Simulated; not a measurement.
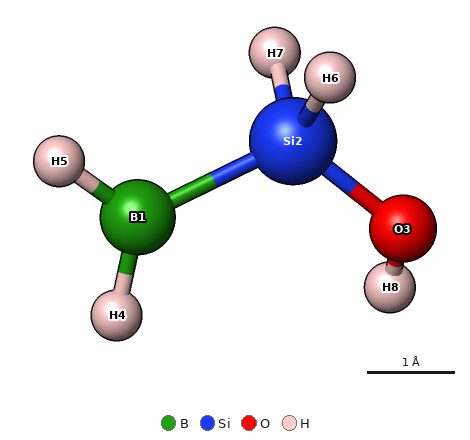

Figure 1. The input geometry (ball-and-stick view, seen at a tilt; atoms are numbered from 1 in the order of the input).

**Run report: BSiH5O, molecular dynamics**

- system: BSiH5O, SMILES B[SiH2]O
- method: RKS BLYP/6-31G*

The geometry comes from this level: PBE0-D4/def2-TZVP. Figures and captions count atoms from 1; the log counts them from 0 in places.

### Output
```
Functional definition: BLYP
  name "BLYP"
  cite "Becke, Phys. Rev. A 38, 3098 (1988) doi:10.1103/PhysRevA.38.3098"
  cite "Lee, Yang & Parr, Phys. Rev. B 37, 785 (1988) doi:10.1103/PhysRevB.37.785"
  parameter beta = 0.0042
  parameter a = 0.04918
  parameter b = 0.132
  parameter c = 0.2533
  parameter d = 0.349
  exchange = b88_x(beta = beta)
  correlation = lyp_c(a = a, b = b, c = c, d = d)
710 factors; their error is unknown
mean field evaluation 1: about -10674.1596 eV, gradient 5.7e1 eV
mean field evaluation 2: about -10602.6459 eV, gradient 1.6e2 eV
mean field evaluation 4: about -10680.0440 eV, gradient 8.0e0 eV
mean field evaluation 8: about -10680.1717 eV, gradient 1.7e-1 eV
mean field -10680.17176597 eV, -392.4890731189 hartree, gradient 3.1e-5 eV, S^2 0.000000; 0 other end points of the search recorded, 0 dependent functions left out
the calculation of the forces begins
reference -10680.17207326 eV, -392.4890844116 hartree; 16, 16 occupied and 43, 43 virtual orbitals, 710 factors
md step     0: t =     0.00 fs  T =  1312.5 K  F+E_penalty+E_count = -10680.17176597 eV  E_kin = 1.357230 eV  (24 SCF iters)
these checks for a lower state are left out or cut short: starts, cluster_reference, orbital_swaps, neighbouring_geometries, increment
710 factors; their error is unknown
mean field evaluation 16: about -10679.5853 eV, gradient 6.3e0 eV
mean field -10679.69740514 eV, -392.4716406801 hartree, gradient 8.6e-6 eV, S^2 0.000000; 0 other end points of the search recorded, 0 dependent functions left out
[... from here on the field's lines of each further geometry are left out, up to the last ...]
md step     1: t =     2.00 fs  T =  1022.8 K  F+E_penalty+E_count = -10679.69740514 eV  E_kin = 1.057628 eV  (27 SCF iters)
md step     2: t =     4.00 fs  T =   661.6 K  F+E_penalty+E_count = -10679.12957185 eV  E_kin = 0.684124 eV  (26 SCF iters)
md step     3: t =     6.00 fs  T =   648.4 K  F+E_penalty+E_count = -10679.08860149 eV  E_kin = 0.670485 eV  (25 SCF iters)
md step     4: t =     8.00 fs  T =  1134.4 K  F+E_penalty+E_count = -10679.45838405 eV  E_kin = 1.173059 eV  (27 SCF iters)
md step     5: t =    10.00 fs  T =   978.8 K  F+E_penalty+E_count = -10679.47790025 eV  E_kin = 1.012173 eV  (27 SCF iters)
md step     6: t =    12.00 fs  T =   548.6 K  F+E_penalty+E_count = -10678.65144420 eV  E_kin = 0.567255 eV  (26 SCF iters)
md step     7: t =    14.00 fs  T =  1012.5 K  F+E_penalty+E_count = -10679.54294856 eV  E_kin = 1.046989 eV  (27 SCF iters)
md step     8: t =    16.00 fs  T =   915.2 K  F+E_penalty+E_count = -10679.44130672 eV  E_kin = 0.946382 eV  (27 SCF iters)
md step     9: t =    18.00 fs  T =   790.9 K  F+E_penalty+E_count = -10679.14549108 eV  E_kin = 0.817859 eV  (27 SCF iters)
md step    10: t =    20.00 fs  T =   821.0 K  F+E_penalty+E_count = -10679.10356903 eV  E_kin = 0.849027 eV  (26 SCF iters)
md step    11: t =    22.00 fs  T =  1208.6 K  F+E_penalty+E_count = -10679.51612054 eV  E_kin = 1.249827 eV  (26 SCF iters)
md step    12: t =    24.00 fs  T =  1147.1 K  F+E_penalty+E_count = -10679.71533138 eV  E_kin = 1.186209 eV  (27 SCF iters)
md step    13: t =    26.00 fs  T =   885.6 K  F+E_penalty+E_count = -10679.11525015 eV  E_kin = 0.915773 eV  (27 SCF iters)
md step    14: t =    28.00 fs  T =   963.5 K  F+E_penalty+E_count = -10679.42409966 eV  E_kin = 0.996337 eV  (28 SCF iters)
md step    15: t =    30.00 fs  T =   706.7 K  F+E_penalty+E_count = -10679.06123428 eV  E_kin = 0.730819 eV  (28 SCF iters)
md step    16: t =    32.00 fs  T =   598.4 K  F+E_penalty+E_count = -10678.96284616 eV  E_kin = 0.618823 eV  (27 SCF iters)
md step    17: t =    34.00 fs  T =   912.8 K  F+E_penalty+E_count = -10679.14998159 eV  E_kin = 0.943862 eV  (27 SCF iters)
md step    18: t =    36.00 fs  T =  1003.5 K  F+E_penalty+E_count = -10679.40290074 eV  E_kin = 1.037735 eV  (26 SCF iters)
md step    19: t =    38.00 fs  T =   745.7 K  F+E_penalty+E_count = -10678.97459724 eV  E_kin = 0.771135 eV  (27 SCF iters)
the calculation of the forces begins
reference -10679.46668073 eV, -392.4631617142 hartree; 16, 16 occupied and 43, 43 virtual orbitals, 710 factors
710 factors; their error is unknown
mean field -10679.46637471 eV, -392.4631504682 hartree, gradient 1.4e-5 eV, S^2 0.000000; 1 other end points of the search recorded, 0 dependent functions left out
the calculation of the forces begins
reference -10679.46668073 eV, -392.4631617142 hartree; 16, 16 occupied and 43, 43 virtual orbitals, 710 factors
md step    20: t =    40.00 fs  T =  1041.2 K  F+E_penalty+E_count = -10679.46637471 eV  E_kin = 1.076688 eV  (26 SCF iters)
```

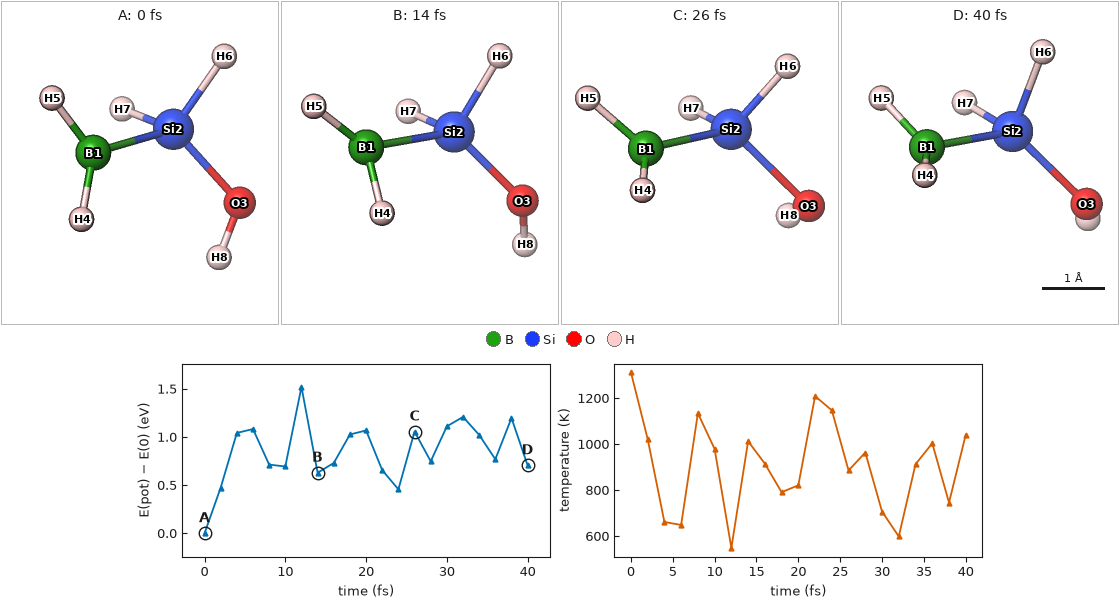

Figure 2. Frames of the molecular dynamics (ball-and-stick, seen at an oblique angle) above the curves, on which the letters mark them. The trajectory kept here has 21 frames over 40 fs. The temperature starts at 1312 K, ranges from 549 to 1312 K and averages 912 K over the second half. The potential energy ends 0.705 eV above its first value. After an unweighted best fit of the last frame on the first, the root-mean-square displacement is 0.66 Å, and H8 has moved furthest (1.06 Å).

```
Total energy: -10679.46668073 eV, -392.4631617142 hartree
Atom 0 at    -0.946838     0.853310    -0.780489 Å, force     3.646802    -0.982392     0.048981 eV/Å
Atom 1 at     0.622280    -0.007556     0.324304 Å, force    -0.765565    -0.727518    -0.245186 eV/Å
Atom 2 at     0.456828    -1.401846     1.377649 Å, force     0.761025     0.417258    -0.734056 eV/Å
Atom 3 at    -2.071053     1.082654    -0.642259 Å, force    -0.914306     0.321279    -0.154209 eV/Å
Atom 4 at    -0.042612     1.239656    -1.598752 Å, force    -1.687029     0.361923     0.269303 eV/Å
Atom 5 at     0.906398     1.353968     0.983459 Å, force     0.183500    -0.422673     0.191195 eV/Å
Atom 6 at     1.809905    -0.219808    -0.656383 Å, force    -0.576030    -0.016800     0.532633 eV/Å
Atom 7 at     1.109684    -2.148466     1.209914 Å, force    -0.648396     1.048923     0.091339 eV/Å
Dipole moment:     0.102704    -0.123546    -0.174309 e Å
```

### Trajectory as extended XYZ (Å, eV, eV/Å), 12 of the 21 frames kept, from step=0 to step=20
```
8
Properties=species:S:1:pos:R:3:forces:R:3 step=0 time_fs=0.0 energy=-10680.17177 temperature=1312.5
B    -0.9319    0.6072   -0.8051   -0.0060   0.0515  -0.0151
Si    0.6197    0.0664    0.3436    0.0016   0.5138  -0.4532
O     0.4198   -1.3067    1.2451    0.2591  -0.1250   1.0891
H    -1.8632   -0.1043   -1.0505   -0.1276  -0.0720  -0.0517
H    -0.9227    1.6862   -1.3242   -0.0320   0.1380  -0.0840
H     0.9652    1.1265    1.3264    0.0665   0.1467   0.1263
H     1.7767   -0.0680   -0.6009    0.2079   0.0532  -0.1717
H     0.0285   -2.0645    0.8097   -0.3695  -0.7063  -0.4397
8
Properties=species:S:1:pos:R:3:forces:R:3 step=2 time_fs=4.0 energy=-10679.12957 temperature=661.6
B    -0.8998    0.6828   -0.8395   -2.1378  -1.3028  -0.0422
Si    0.6086    0.0392    0.3538    1.7588   2.0393  -2.1399
O     0.4259   -1.2965    1.2335   -0.6349  -2.7893   1.2799
H    -2.0014   -0.3462   -0.9137    2.1731   2.4622  -0.1939
H    -0.9598    1.8326   -1.3800   -0.1104  -1.4391   0.4310
H     0.9824    1.1528    1.3478   -0.1259  -0.5236  -0.3219
H     1.9014   -0.1210   -0.6751   -1.2399   0.2109   0.9603
H     0.1598   -2.2187    0.9501    0.3168   1.3424   0.0267
8
Properties=species:S:1:pos:R:3:forces:R:3 step=4 time_fs=8.0 energy=-10679.45838 temperature=1134.4
B    -0.8958    0.7448   -0.8741   -1.1479  -3.0822   1.8904
Si    0.6059    0.0145    0.3634    1.0288   2.2448  -2.8888
O     0.4350   -1.3148    1.2310   -0.5004  -1.0156   2.0012
H    -1.8540   -0.2257   -0.7734    1.1721   2.0106  -0.8133
H    -0.9987    1.7975   -1.3900   -0.1261   0.2861  -0.4440
H     0.9685    1.1055    1.3020    0.1011   0.0733   0.3575
H     1.8197   -0.1556   -0.6128   -0.4452   0.0934   0.4470
H     0.3499   -2.2526    1.0814   -0.0824  -0.6104  -0.5500
8
Properties=species:S:1:pos:R:3:forces:R:3 step=5 time_fs=10.0 energy=-10679.47790 temperature=978.8
B    -0.9045    0.7640   -0.8812    1.5002  -1.0379   2.0313
Si    0.6091    0.0034    0.3656   -0.2982   1.7862  -2.4404
O     0.4385   -1.3301    1.2410   -0.7307  -0.8009   1.8881
H    -1.7067   -0.0442   -0.7309   -1.7403  -0.6664  -0.6422
H    -1.0324    1.7833   -1.4193   -0.0142   0.7207  -0.6269
H     0.9663    1.0649    1.2691    0.3035   0.7428   0.9798
H     1.7356   -0.1685   -0.5398    0.9582  -0.1305  -0.6303
H     0.4538   -2.2751    1.1180    0.0215  -0.6140  -0.5594
8
Properties=species:S:1:pos:R:3:forces:R:3 step=7 time_fs=14.0 energy=-10679.54295 temperature=1012.5
B    -0.8994    0.8112   -0.8645    0.3269  -0.1939   0.8582
Si    0.6115   -0.0093    0.3626   -0.5477   1.7861  -0.7196
O     0.4410   -1.3608    1.2766   -0.5828  -1.5968   1.0007
H    -1.7979    0.0723   -0.6743   -1.0375  -0.1685  -0.4447
H    -1.1028    1.8283   -1.5483    0.5319  -0.7583   0.4854
H     1.0070    1.0992    1.2874   -0.0527  -0.0386   0.2973
H     1.7220   -0.1929   -0.4998    1.5285  -0.2726  -1.1235
H     0.6452   -2.3231    1.1351   -0.1667   1.2426  -0.3537
8
Properties=species:S:1:pos:R:3:forces:R:3 step=9 time_fs=18.0 energy=-10679.14549 temperature=790.9
B    -0.8941    0.8539   -0.8485   -2.8394  -2.2353   0.8573
Si    0.6141   -0.0093    0.3508    1.6267   0.8770  -0.5134
O     0.4420   -1.4044    1.3189   -0.6346   0.9624   0.0039
H    -2.1588    0.0919   -0.6664    2.5211   1.6141  -0.4573
H    -1.0889    1.8038   -1.6058    0.6320  -0.4526   0.5033
H     1.0493    1.1650    1.3311   -0.4199  -0.9550  -0.5995
H     1.8914   -0.2588   -0.5883   -0.9977   0.2003   0.6431
H     0.8037   -2.2675    1.0629    0.1117  -0.0107  -0.4375
8
Properties=species:S:1:pos:R:3:forces:R:3 step=11 time_fs=22.0 energy=-10679.51612 temperature=1208.6
B    -0.9192    0.8660   -0.8255   -2.3413  -2.1524   0.9807
Si    0.6318   -0.0039    0.3308    0.5192  -0.5164   0.2554
O     0.4342   -1.4389    1.3698    0.9497  -0.1976  -2.0218
H    -2.1911    0.3799   -0.7222    2.2486   0.6507   0.0513
H    -0.9743    1.7468   -1.6051    0.6863   0.5801  -0.2659
H     1.0305    1.0654    1.3343   -0.1083  -0.0831  -0.2590
H     1.8865   -0.2893   -0.5775   -0.8006   0.2026   0.4664
H     0.9636   -2.2193    0.9465   -1.1535   1.5162   0.7930
8
Properties=species:S:1:pos:R:3:forces:R:3 step=13 time_fs=26.0 energy=-10679.11525 temperature=885.6
B    -0.9510    0.8470   -0.8046    5.9522   1.4581  -0.9178
Si    0.6518    0.0082    0.3116   -1.5273  -1.8371   0.8257
O     0.4332   -1.4594    1.4022   -1.2441   3.3299  -0.7781
H    -1.9908    0.7461   -0.7630   -5.3860  -1.1372   0.7232
H    -0.7216    1.7619   -1.6567    0.3775  -0.8736   0.8230
H     1.0215    0.9346    1.3494    0.3472   1.2349   0.4616
H     1.8305   -0.3388   -0.5419    0.0505   0.0902  -0.1785
H     1.0006   -2.0181    0.9157    1.4300  -2.2652  -0.9590
8
Properties=species:S:1:pos:R:3:forces:R:3 step=15 time_fs=30.0 energy=-10679.06123 temperature=706.7
B    -0.9464    0.8389   -0.7924   -0.9504   1.3386  -0.1063
Si    0.6586    0.0133    0.2969   -2.4545  -0.8054   3.4681
O     0.4312   -1.4540    1.4182    1.7583   0.8057  -3.2247
H    -2.3048    0.9754   -0.7130    2.6474  -0.6841   0.0045
H    -0.4277    1.6695   -1.5936   -0.5724  -0.7522   0.4864
H     1.0927    1.0112    1.4053   -0.2370   0.0690  -0.9541
H     1.7782   -0.3304   -0.5055    1.2125  -0.2283  -1.1255
H     1.1254   -1.9993    0.8767   -1.4041   0.2569   1.4517
8
Properties=species:S:1:pos:R:3:forces:R:3 step=16 time_fs=32.0 energy=-10678.96285 temperature=598.4
B    -0.9522    0.8420   -0.7899   -1.4196   0.6137   0.8556
Si    0.6550    0.0139    0.2964   -1.8943  -0.8302   3.2232
O     0.4362   -1.4492    1.4161    1.0582   1.5067  -2.5434
H    -2.3645    1.0344   -0.6813    3.1790  -0.7164  -0.2315
H    -0.3181    1.5641   -1.5259   -0.5477   0.1327  -0.3745
H     1.1060    1.0834    1.3728   -0.3312  -0.2900  -1.1067
H     1.7966   -0.3297   -0.5402    0.5744  -0.0593  -0.6599
H     1.1327   -1.9730    0.9228   -0.6187  -0.3572   0.8372
8
Properties=species:S:1:pos:R:3:forces:R:3 step=18 time_fs=36.0 energy=-10679.40290 temperature=1003.5
B    -0.9807    0.8553   -0.7885    2.6753  -0.7544   1.0562
Si    0.6424    0.0103    0.3067   -1.0490  -1.3258   1.2832
O     0.4475   -1.4341    1.3997    0.6029   1.6506  -1.5880
H    -2.1359    1.0420   -0.6555   -0.3069   0.0354  -0.2243
H    -0.1189    1.3473   -1.4832   -0.9745   0.6926  -0.7486
H     1.0192    1.2397    1.1826   -0.0325  -0.4471  -0.4948
H     1.8464   -0.3286   -0.6269   -0.7062   0.3048   0.4005
H     1.1479   -2.0349    1.0522   -0.2091  -0.1560   0.3158
8
Properties=species:S:1:pos:R:3:forces:R:3 step=20 time_fs=40.0 energy=-10679.46637 temperature=1041.2
B    -0.9468    0.8533   -0.7805    3.6468  -0.9824   0.0490
Si    0.6223   -0.0076    0.3243   -0.7656  -0.7275  -0.2452
O     0.4568   -1.4018    1.3776    0.7610   0.4173  -0.7341
H    -2.0711    1.0827   -0.6423   -0.9143   0.3213  -0.1542
H    -0.0426    1.2397   -1.5988   -1.6870   0.3619   0.2693
H     0.9064    1.3540    0.9835    0.1835  -0.4227   0.1912
H     1.8099   -0.2198   -0.6564   -0.5760  -0.0168   0.5326
H     1.1097   -2.1485    1.2099   -0.6484   1.0489   0.0913
```

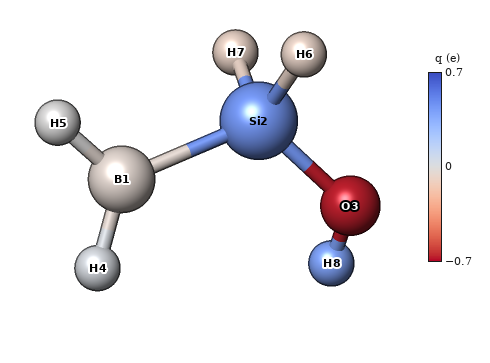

Figure 3. Mulliken charges, as the colour of each atom (ball-and-stick view, seen at a tilt; atoms are numbered from 1 in the order of the input). By element: B −0.04, Si +0.44, O −0.66 and H −0.08 to +0.39 e.

The run was set up as follows.

### Input file
```yaml
crystal:
  periodic: [false, false, false]
  atoms:
    - {symbol: B, position_ang: [-0.931926, 0.607171, -0.805092]}
    - {symbol: Si, position_ang: [0.619727, 0.066430, 0.343604]}
    - {symbol: O, position_ang: [0.419822, -1.306655, 1.245127]}
    - {symbol: H, position_ang: [-1.863189, -0.104347, -1.050525]}
    - {symbol: H, position_ang: [-0.922741, 1.686233, -1.324195]}
    - {symbol: H, position_ang: [0.965216, 1.126496, 1.326429]}
    - {symbol: H, position_ang: [1.776714, -0.067963, -0.600864]}
    - {symbol: H, position_ang: [0.028478, -2.064466, 0.809717]}
basis:
  gaussian: {orbitals: "6-31G*"}
hamiltonian: {xc: {name: BLYP}}
md: {timestep: 2 fs, n_steps: 20, ensemble: nvt_langevin, temperature: 1500, initial_velocities: maxwell_boltzmann, friction: 0.01, seed: 768}
```

Run as:
```bash
dft run in.yaml --threads 2 --pin off --events-out ev --progress --plain --max-ram 4352MiB
```

### Results in brief

```csv
quantity,value
outcome,finished
mean temperature over the second half,912 K
trajectory,"20 steps, 40 fs"
ensemble,nvt_langevin
temperature in the input,1500 K
time step,2 fs
potential energy (last step),−10679.4667 eV
SCF solution under orbital rotations (last step),stable
largest force (length of the vector) (last step),3.777 eV/Å
dipole moment (last step),1.14 D
hardware,"2 threads of Arm Neoverse V2, 23 GiB of memory available, shared host"
wall time,14 s (CPU time 26 s)
peak memory,0.34 GiB
```

### Remarks

So short a trajectory is not equilibrated. The logged temperature at the start can lie below the typed one, since it is counted over all degrees of freedom. The mean temperature stays far from the 1500 K of the thermostat over the second half: the run isn't equilibrated.
